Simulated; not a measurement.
**FeNi3: energy against volume**

This session on FeNi3 sets out to follow the energy without spin against volume, then follow energy and moments against volume.

Computed with an electronic-structure code (DFT PBE, scalar-relativistic, plane waves, PAW, unless a step's input says otherwise).

**1. Starting point**

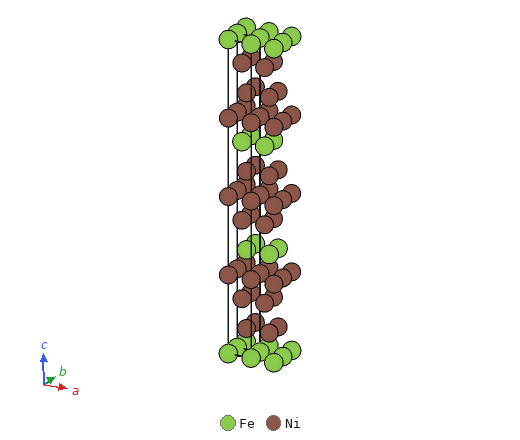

The starting structure, seen slightly off an axis (iron green, nickel brown). 2×2×1 cells are drawn. Atoms on the faces are drawn again on the opposite ones. The cell drawn here is the conventional one.

Coordinates:

```
Fe Ni
1.0
     1.24937    0.72132    8.17208
    -1.24937    0.72132    8.17208
     0.00000   -1.44265    8.17208
Fe Ni
1 3
Direct
  0.00000 0.00000 0.00000
  0.25031 0.25031 0.25031
  0.50000 0.50000 0.50000
  0.74969 0.74969 0.74969
```

Source of the structure: the Materials Project (structure only). It is taken as it stands there.

**2. The base input**

Contents of input.yaml:

```yaml
crystal:
  lattice:
    - [1.2493709703, 0.721324666, 8.1720750979]
    - [-1.2493709703, 0.721324666, 8.1720750979]
    - [0.0, -1.4426493321, 8.1720750979]
  atoms:
    - { symbol: Fe, position: [0.0, 0.0, 0.0], spin: 2.78 }
    - { symbol: Ni, position: [0.25031, 0.25031, 0.25031], spin: 0.79 }
    - { symbol: Ni, position: [0.5, 0.5, 0.5], spin: 0.69 }
    - { symbol: Ni, position: [0.74969, 0.74969, 0.74969], spin: 0.79 }
basis:
  ecutwfc: 420
kpoints:
  mp_grid: { grid: [18, 18, 18] }
hamiltonian:
  xc: pbe
scf:
  occupations: { method: gaussian, width: 0.1 }
output:
  forces: true
  stress: true
  eigenvalues: true
  populations: true
  write_density: true
  write_potential: true
  elf: true
  volumetric_format: npy
magnetization:
  spin_polarized: true
```

It was run beforehand and gave: -5499.9225 eV/atom at zero smearing, pressure 1.01 GPa, largest force 0.058 eV/Å, no gap on the mesh, site moments Fe +2.55, Ni +0.71 (×2), Ni +0.60 μB, in 16 SCF cycles and 5.8 min.

**3. V/V0 = 1.1, start: no spin polarisation**

Contents of input.yaml:

```yaml
crystal:
  lattice:
    - [1.2897008095, 0.7446091095, 8.4358706256]
    - [-1.2897008095, 0.7446091095, 8.4358706256]
    - [0.0, -1.4892182191, 8.4358706256]
  atoms:
    - { symbol: Fe, position: [0.0, 0.0, 0.0] }
    - { symbol: Ni, position: [0.25031, 0.25031, 0.25031] }
    - { symbol: Ni, position: [0.5, 0.5, 0.5] }
    - { symbol: Ni, position: [0.74969, 0.74969, 0.74969] }
basis:
  ecutwfc: 420
kpoints:
  mp_grid: { grid: [18, 18, 18] }
hamiltonian:
  xc: pbe
scf:
  occupations: { method: gaussian, width: 0.1 }
  lower_state_search: "off"
output:
  forces: true
  stress: true
  eigenvalues: true
```

Launch:

```
$ dft run input.yaml --threads 1 --pin off --max-ram 2560MiB --backend cpu --events-out ev --progress --plain --runs-dir out
```

The log of the run:

```text
Warning: RAYON_NUM_THREADS=1 ignored (pool sized by the plan → 1); use --threads N
basis.fft_grid_basis auto: the FFT boxes are laid along the combinations [[1, 0, -1], [0, 1, -1], [0, 0, 1]] of the cell's own vectors, 2.579, 2.579 and 8.566 Å long. The dense box has 18×18×60 points. Along the cell's own vectors, as sized, it would have 60×60×60, 11.11 times as many. Of the 12 symmetry operations that the crystal satisfies within crystal.symmetry.tolerance (time reversal apart; of a slab, those that keep its plane) the dense box along the cell's own vectors carries 12, and the one as laid loses 8 of those. basis.fft_grid_basis: typed keeps the cell's own vectors: state it where this run's energies or levels are differenced outside the engine with another run's, or held beside a run that keeps those vectors.
Engine: dft, aarch64-unknown-linux-gnu
Pseudopotentials: kind: paw
Pseudopotential: Fe, paw, valence charge 16, recommended cutoff 420 eV (normal), Fe.paw
Pseudopotential: Ni, paw, valence charge 18, recommended cutoff 420 eV (normal), Ni.paw
Functional definition: PBE
  parameter kappa = 0.804
  parameter beta = 0.06672455060314922
  exchange = pbe_x(kappa = kappa, mu = beta*pi^2/3)
  correlation = pbe_c(beta = beta)
Crystal: 4 atoms, lattice volume = 48.607 Å³
Basis set: ecut = 420 eV, 977 PW (Γ), FFT grids on a1−a3, a2−a3, a3, exchange–correlation on 36×36×120 points (8 copies of the dense FFT grid, shifted against one another)
Bands: 42, of which v1, the nominal top of the filled ones, is band 35 counted from 1 (34 counted from 0)
Symmetry: 12 space group operations
Space group: R-3m (ITA 166), of the structure as read, at distance tolerance 3.6e-5 Å
k-points: 580 of 5832
Non-local potential: Fe, projectors of the file, l = 0: 3, l = 1: 2, l = 2: 3, l = 3: 1
Non-local potential: Ni, projectors of the file, l = 0: 3, l = 1: 2, l = 2: 3, l = 3: 1
PAW form: soft (Blöchl's): semilocal exchange-correlation on the pseudo side does not see the compensation charge
PAW one-centre angular grid: Fe, 590 points (default); XC on 64 Gauss nodes
PAW one-centre angular grid: Ni, 590 points (default); XC on 64 Gauss nodes
Initial density: superposition of atomic densities (neutral atoms: chi_scale 0, normalization atom), corrected by the library's trained network
Initial wavefunctions: pseudopotential atomic-orbital guess
Functional: x = pbe(κ = 0.804, μ = 0.2195149727645171), c = pbe(β = 0.06672455060314922)
SCF iter   1: F=—  HF=-21998.775803 eV  |F-HF|=—  |Δ(HF+E_count)|=         —  Δρ=1.09e-2  dr2=9.83e-2  ethr=1.77e-3  ⟨swp⟩=5.0  Hψ=73093  notcnv=0  defer=32
preconditioner: auto → Kerker (q_TF=auto, 2.899 Å⁻¹)  [metal: Δε(μ)=0.000 eV  Ē_g=5.448 eV  σ=0.100 eV  W_gap=0.00  n_scr=18 (ndim 8)  ℏωp=32.8 eV  f_vac=0.000  D(μ)=12.09/eV (n_scr^D=252)]
SCF iter   2: F=—  HF=-21998.774648 eV  |F-HF|=—  |Δ(HF+E_count)|=   1.15e-3  Δρ=4.29e-3  dr2=2.05e-2  ethr=1.40e-4  ⟨swp⟩=1.0  Hψ=29013  notcnv=0  defer=33
SCF iter   3: F=—  HF=-21998.774357 eV  |F-HF|=—  |Δ(HF+E_count)|=   2.91e-4  Δρ=1.83e-3  dr2=4.89e-3  ethr=2.92e-5  ⟨swp⟩=1.0  Hψ=23890  notcnv=0  defer=33
SCF iter   4: F=—  HF=-21998.774281 eV  |F-HF|=—  |Δ(HF+E_count)|=   7.59e-5  Δρ=2.73e-4  dr2=1.18e-4  ethr=6.99e-6  ⟨swp⟩=1.1  Hψ=24149  notcnv=0  defer=33
SCF iter   5: F=—  HF=-21998.774276 eV  |F-HF|=—  |Δ(HF+E_count)|=   4.64e-6  Δρ=1.81e-4  dr2=2.35e-5  ethr=1.68e-7  ⟨swp⟩=2.2  Hψ=31210  notcnv=0  defer=33
SCF iter   6: F=—  HF=-21998.774301 eV  |F-HF|=—  |Δ(HF+E_count)|=   2.44e-5  Δρ=5.21e-5  dr2=8.40e-7  ethr=3.36e-8  ⟨swp⟩=1.1  Hψ=23934  notcnv=0  defer=33
SCF iter   7: F=—  HF=-21998.774301 eV  |F-HF|=—  |Δ(HF+E_count)|=   1.72e-8  Δρ=2.94e-5  dr2=8.41e-7  ethr=1.43e-10  ⟨swp⟩=7.5  Hψ=112208  notcnv=0
SCF iter   8: F=-21998.774301 eV  HF=-21998.774301 eV  |F-HF|=4.38e-8  |Δ(HF+E_count)|=   2.76e-9  Δρ=9.68e-6  dr2=4.49e-8  ethr=1.43e-10  ⟨swp⟩=3.3  Hψ=95503  notcnv=0
SCF 1 converged in 8 iterations: F = -21998.774301 eV  dr2 = 4.49e-8
SCF converged after 8 iterations
Free energy (F): -21998.774301 eV
Harris-Foulkes:  -21998.774301 eV  (|F-HF|=4.38e-8)
Internal energy: -21998.712658 eV  (E = F + TS)
E sigma→0 (E₀):  -21998.743479 eV
Entropy (-TS):   -0.061643 eV (-15.411 meV/atom)
Fermi energy:    15.995603 eV
--- Per-component energies (eV) ---
  E_band       = -1202.173118
  E_kinetic    = 1190.063548
  E_local      = -13057.953772  (includes V_loc(G=0)·N_el)
  E_nonlocal   = 2126.520280
  E_hartree    = 5445.952859
  E_xc         = -368.438127
  E_vxc        = -474.623250  (∫ρ·V_xc dr)
  E_paw        = -6256.632966  (= ΣΔE_a)
  E_vpaw       = -1878.070935  (= ΣTr[D̂ρ^β])
  E_aug_tail   = 0.002080  (compensation charges beyond the density's cutoff)
  E_ewald      = -11078.226559
  E_smearing   = -0.061643  (= −TS)
  E_closure    = 0.000000  (closes the sum)
  Σ components = -21998.774301   (vs F -21998.774301, Δ=0.00e0)
--- Forces (eV/Å), atoms counted from 1 ---
  atom   1  Fe    -0.00000000     0.00000000     0.00000000
  atom   2  Ni     0.00000000    -0.00000000     0.38139891
  atom   3  Ni     0.00000000     0.00000000    -0.00000000
  atom   4  Ni     0.00000000     0.00000000    -0.38139891
  max |Σ_I F_I| component: 5.55e-17 eV/Å
--- Stress (GPa, compression-positive) ---
      -21.303078       0.000000      -0.000000
        0.000000     -21.303078       0.000000
        0.000000       0.000000     -21.475835
  P = ⅓ Tr σ = -21.3607 GPa (-213.607 kbar)
--- Band table (eV; the first three rows and the last of 580) ---
  k-point 0: bands = ["-86.9704", "-86.9700", "-86.8228", "-70.9473", "-47.4415", "-47.4305", "-47.2639", "-47.2639", "-47.2633", "-47.2633", "-47.1940", "-47.1597", "-47.1597", "-37.0390", "-36.8360", "-36.8360", "7.7815", "9.8038", "9.9573", "11.9932", "13.9193", "14.1311", "14.3264", "14.3264", "14.4059", "14.4167", "14.4167", "14.4936", "14.4936", "14.7817", "14.7817", "15.2689", "15.2689", "15.3797", "15.3797", "15.6479", "15.6479", "15.9242", "16.2795", "16.2795", "21.5540", "29.4895"]
  k-point 1: bands = ["-86.9699", "-86.9696", "-86.8224", "-70.9462", "-47.4408", "-47.4302", "-47.2673", "-47.2670", "-47.2647", "-47.2642", "-47.1936", "-47.1630", "-47.1605", "-37.0379", "-36.8437", "-36.8378", "7.8824", "9.8658", "10.0733", "12.0597", "13.8866", "14.0708", "14.2858", "14.3616", "14.3809", "14.4112", "14.4450", "14.5079", "14.5314", "14.7521", "14.8193", "15.2304", "15.2645", "15.3304", "15.3928", "15.3997", "15.6657", "15.8535", "16.2762", "16.8216", "21.5773", "29.4496"]
  k-point 2: bands = ["-86.9687", "-86.9684", "-86.8212", "-70.9430", "-47.4388", "-47.4293", "-47.2776", "-47.2769", "-47.2672", "-47.2666", "-47.1925", "-47.1725", "-47.1629", "-37.0349", "-36.8660", "-36.8432", "8.1815", "10.0717", "10.3879", "12.2486", "13.7971", "13.9337", "14.1454", "14.2836", "14.4389", "14.4516", "14.5134", "14.5331", "14.6416", "14.6638", "14.8840", "14.9204", "15.1475", "15.2979", "15.3881", "15.4288", "15.7074", "15.9978", "16.2669", "17.6257", "21.6534", "29.4830"]
  k-point 579: bands = ["-86.9703", "-86.9700", "-86.8228", "-70.9473", "-47.4411", "-47.4310", "-47.2638", "-47.2638", "-47.2633", "-47.2633", "-47.1940", "-47.1597", "-47.1597", "-37.0390", "-36.8360", "-36.8360", "8.3103", "8.3756", "11.5386", "11.5460", "14.1723", "14.2465", "14.3923", "14.3923", "14.4103", "14.4103", "14.4742", "14.4742", "14.5646", "14.6951", "14.6983", "14.6983", "15.2315", "15.2315", "15.4347", "15.4347", "15.7195", "15.7195", "16.2334", "16.2334", "24.1195", "24.6394"]
```

It took 67 s on 1 thread of Arm Neoverse V1, shared host; peak memory 0.99 GiB.

Read-out: -5499.6859 eV/atom at zero smearing, pressure -21.36 GPa, largest force 0.381 eV/Å and no gap on the mesh.

**4. V/V0 = 1.18, start: no spin polarisation**

input.yaml, as its differences from that of step 3:

```diff
@@ -2,5 +2,5 @@
   lattice:
-    - [1.2897008095, 0.7446091095, 8.4358706256]
-    - [-1.2897008095, 0.7446091095, 8.4358706256]
-    - [0.0, -1.4892182191, 8.4358706256]
+    - [1.3202375472, 0.7622395032, 8.6356099502]
+    - [-1.3202375472, 0.7622395032, 8.6356099502]
+    - [0.0, -1.5244790065, 8.6356099502]
   atoms:
```

Launch:

```
$ dft run input.yaml --threads 1 --pin off --max-ram 2560MiB --backend cpu --events-out ev --progress --plain --runs-dir out
```

The log of the run:

```text
Warning: RAYON_NUM_THREADS=1 ignored (pool sized by the plan → 1); use --threads N
basis.fft_grid_basis auto: the FFT boxes are laid along the combinations [[1, 0, -1], [0, 1, -1], [0, 0, 1]] of the cell's own vectors, 2.640, 2.640 and 8.769 Å long. The dense box has 18×18×60 points. Along the cell's own vectors, as sized, it would have 60×60×60, 11.11 times as many. Of the 12 symmetry operations that the crystal satisfies within crystal.symmetry.tolerance (time reversal apart; of a slab, those that keep its plane) the dense box along the cell's own vectors carries 12, and the one as laid loses 8 of those. basis.fft_grid_basis: typed keeps the cell's own vectors: state it where this run's energies or levels are differenced outside the engine with another run's, or held beside a run that keeps those vectors.
Engine: dft, aarch64-unknown-linux-gnu
Pseudopotentials: kind: paw
Pseudopotential: Fe, paw, valence charge 16, recommended cutoff 420 eV (normal), Fe.paw
Pseudopotential: Ni, paw, valence charge 18, recommended cutoff 420 eV (normal), Ni.paw
Functional definition: PBE
  parameter kappa = 0.804
  parameter beta = 0.06672455060314922
  exchange = pbe_x(kappa = kappa, mu = beta*pi^2/3)
  correlation = pbe_c(beta = beta)
Crystal: 4 atoms, lattice volume = 52.142 Å³
Basis set: ecut = 420 eV, 1043 PW (Γ), FFT grids on a1−a3, a2−a3, a3, exchange–correlation on 36×36×120 points (8 copies of the dense FFT grid, shifted against one another)
Bands: 42, of which v1, the nominal top of the filled ones, is band 35 counted from 1 (34 counted from 0)
Symmetry: 12 space group operations
Space group: R-3m (ITA 166), of the structure as read, at distance tolerance 3.7e-5 Å
k-points: 580 of 5832
Non-local potential: Fe, projectors of the file, l = 0: 3, l = 1: 2, l = 2: 3, l = 3: 1
Non-local potential: Ni, projectors of the file, l = 0: 3, l = 1: 2, l = 2: 3, l = 3: 1
PAW form: soft (Blöchl's): semilocal exchange-correlation on the pseudo side does not see the compensation charge
PAW one-centre angular grid: Fe, 590 points (default); XC on 64 Gauss nodes
PAW one-centre angular grid: Ni, 590 points (default); XC on 64 Gauss nodes
Initial density: superposition of atomic densities (neutral atoms: chi_scale 0, normalization atom), corrected by the library's trained network
Initial wavefunctions: pseudopotential atomic-orbital guess
Functional: x = pbe(κ = 0.804, μ = 0.2195149727645171), c = pbe(β = 0.06672455060314922)
SCF iter   1: F=—  HF=-21998.233015 eV  |F-HF|=—  |Δ(HF+E_count)|=         —  Δρ=1.97e-2  dr2=4.13e-1  ethr=1.77e-3  ⟨swp⟩=4.9  Hψ=72662  notcnv=0  defer=19
preconditioner: auto → Kerker (q_TF=auto, 2.866 Å⁻¹)  [metal: Δε(μ)=0.001 eV  Ē_g=5.081 eV  σ=0.100 eV  W_gap=0.00  n_scr=18 (ndim 8)  ℏωp=31.7 eV  f_vac=0.000  D(μ)=12.84/eV (n_scr^D=258)]
SCF iter   2: F=—  HF=-21998.228968 eV  |F-HF|=—  |Δ(HF+E_count)|=   4.05e-3  Δρ=7.90e-3  dr2=8.91e-2  ethr=5.90e-4  ⟨swp⟩=1.0  Hψ=29000  notcnv=0  defer=27
SCF iter   3: F=—  HF=-21998.227756 eV  |F-HF|=—  |Δ(HF+E_count)|=   1.21e-3  Δρ=2.89e-3  dr2=1.52e-2  ethr=1.27e-4  ⟨swp⟩=1.0  Hψ=23883  notcnv=0  defer=27
SCF iter   4: F=—  HF=-21998.227508 eV  |F-HF|=—  |Δ(HF+E_count)|=   2.48e-4  Δρ=6.47e-4  dr2=2.49e-4  ethr=2.17e-5  ⟨swp⟩=1.0  Hψ=23883  notcnv=0  defer=27
SCF iter   5: F=—  HF=-21998.227480 eV  |F-HF|=—  |Δ(HF+E_count)|=   2.78e-5  Δρ=2.44e-4  dr2=5.36e-5  ethr=3.55e-7  ⟨swp⟩=2.1  Hψ=40595  notcnv=0  defer=27
SCF iter   6: F=—  HF=-21998.227488 eV  |F-HF|=—  |Δ(HF+E_count)|=   7.50e-6  Δρ=9.67e-5  dr2=5.93e-6  ethr=7.66e-8  ⟨swp⟩=1.1  Hψ=24436  notcnv=0  defer=27
SCF iter   7: F=—  HF=-21998.227488 eV  |F-HF|=—  |Δ(HF+E_count)|=   2.31e-7  Δρ=5.79e-5  dr2=3.47e-6  ethr=8.47e-9  ⟨swp⟩=1.7  Hψ=27977  notcnv=0  defer=27
SCF iter   8: F=—  HF=-21998.227488 eV  |F-HF|=—  |Δ(HF+E_count)|=   1.70e-8  Δρ=2.19e-5  dr2=1.20e-7  ethr=4.95e-9  ⟨swp⟩=1.0  Hψ=23883  notcnv=0  defer=27
SCF iter   9: F=—  HF=-21998.227488 eV  |F-HF|=—  |Δ(HF+E_count)|=   1.25e-8  Δρ=1.08e-5  dr2=1.28e-7  ethr=1.43e-10  ⟨swp⟩=5.9  Hψ=94174  notcnv=0
SCF iter  10: F=-21998.227488 eV  HF=-21998.227488 eV  |F-HF|=2.28e-8  |Δ(HF+E_count)|=  7.64e-11  Δρ=5.18e-6  dr2=2.46e-8  ethr=1.43e-10  ⟨swp⟩=2.0  Hψ=71086  notcnv=0
SCF 1 converged in 10 iterations: F = -21998.227488 eV  dr2 = 2.46e-8
SCF converged after 10 iterations
Free energy (F): -21998.227488 eV
Harris-Foulkes:  -21998.227488 eV  (|F-HF|=2.28e-8)
Internal energy: -21998.160632 eV  (E = F + TS)
E sigma→0 (E₀):  -21998.194060 eV
Entropy (-TS):   -0.066856 eV (-16.714 meV/atom)
Fermi energy:    14.588182 eV
--- Per-component energies (eV) ---
  E_band       = -1290.717727
  E_kinetic    = 1185.396070
  E_local      = -13481.465907  (includes V_loc(G=0)·N_el)
  E_nonlocal   = 2130.657061
  E_hartree    = 5614.629551
  E_xc         = -365.725664
  E_vxc        = -470.925834  (∫ρ·V_xc dr)
  E_paw        = -6259.663451  (= ΣΔE_a)
  E_vpaw       = -1883.640661  (= ΣTr[D̂ρ^β])
  E_aug_tail   = 0.001880  (compensation charges beyond the density's cutoff)
  E_ewald      = -10821.990173
  E_smearing   = -0.066856  (= −TS)
  E_closure    = -0.000000  (closes the sum)
  Σ components = -21998.227488   (vs F -21998.227488, Δ=0.00e0)
--- Forces (eV/Å), atoms counted from 1 ---
  atom   1  Fe     0.00000000    -0.00000000    -0.00000000
  atom   2  Ni     0.00000000    -0.00000000     0.39199221
  atom   3  Ni     0.00000000     0.00000000     0.00000000
  atom   4  Ni    -0.00000000     0.00000000    -0.39199221
  max |Σ_I F_I| component: 1.11e-16 eV/Å
--- Stress (GPa, compression-positive) ---
      -27.625535       0.000000       0.000000
        0.000000     -27.625535       0.000000
        0.000000       0.000000     -27.677078
  P = ⅓ Tr σ = -27.6427 GPa (-276.427 kbar)
--- Band table (eV; the first three rows and the last of 580) ---
  k-point 0: bands = ["-88.2545", "-88.2543", "-88.1156", "-72.2828", "-48.7185", "-48.7117", "-48.5648", "-48.5648", "-48.5645", "-48.5645", "-48.4908", "-48.4678", "-48.4678", "-38.3713", "-38.2032", "-38.2032", "6.8186", "8.7577", "8.8871", "10.9241", "12.7141", "12.9139", "13.0853", "13.0853", "13.1535", "13.1661", "13.1661", "13.2352", "13.2352", "13.4962", "13.4962", "13.9289", "13.9289", "14.0322", "14.0322", "14.2743", "14.2743", "14.6363", "14.8429", "14.8429", "19.7032", "27.4426"]
  k-point 1: bands = ["-88.2542", "-88.2541", "-88.1153", "-72.2819", "-48.7180", "-48.7114", "-48.5674", "-48.5672", "-48.5654", "-48.5651", "-48.4905", "-48.4703", "-48.4684", "-38.3705", "-38.2092", "-38.2047", "6.9144", "8.8144", "9.0008", "10.9863", "12.6851", "12.8588", "13.0500", "13.1168", "13.1340", "13.1584", "13.1919", "13.2489", "13.2693", "13.4701", "13.5300", "13.8952", "13.9287", "14.0064", "14.0438", "14.0602", "14.2900", "14.4765", "14.8400", "15.4000", "19.7275", "27.3981"]
  k-point 2: bands = ["-88.2534", "-88.2532", "-88.1145", "-72.2796", "-48.7166", "-48.7107", "-48.5751", "-48.5747", "-48.5674", "-48.5670", "-48.4897", "-48.4776", "-48.4703", "-38.3682", "-38.2266", "-38.2089", "7.1987", "9.0095", "9.3046", "11.1631", "12.6058", "12.7339", "12.9282", "13.0462", "13.1858", "13.1968", "13.2530", "13.2722", "13.3687", "13.3925", "13.6037", "13.6211", "13.8217", "13.9587", "14.0401", "14.0769", "14.3269", "14.5933", "14.8316", "16.1602", "19.8070", "27.4278"]
  k-point 579: bands = ["-88.2545", "-88.2544", "-88.1156", "-72.2828", "-48.7182", "-48.7119", "-48.5648", "-48.5648", "-48.5645", "-48.5645", "-48.4908", "-48.4678", "-48.4678", "-38.3713", "-38.2032", "-38.2032", "7.3332", "7.3701", "10.4583", "10.4588", "12.9437", "13.0106", "13.1451", "13.1451", "13.1604", "13.1604", "13.2178", "13.2178", "13.3036", "13.4198", "13.4198", "13.4408", "13.8975", "13.8975", "14.0804", "14.0804", "14.3376", "14.3376", "14.8023", "14.8023", "22.2390", "22.7130"]
```

It took 80 s on 1 thread of Arm Neoverse V1, shared host; peak memory 1 GiB.

Read-out: -5499.5485 eV/atom at zero smearing, pressure -27.64 GPa, largest force 0.392 eV/Å and no gap on the mesh.

(Continued in part 2 of 2.)
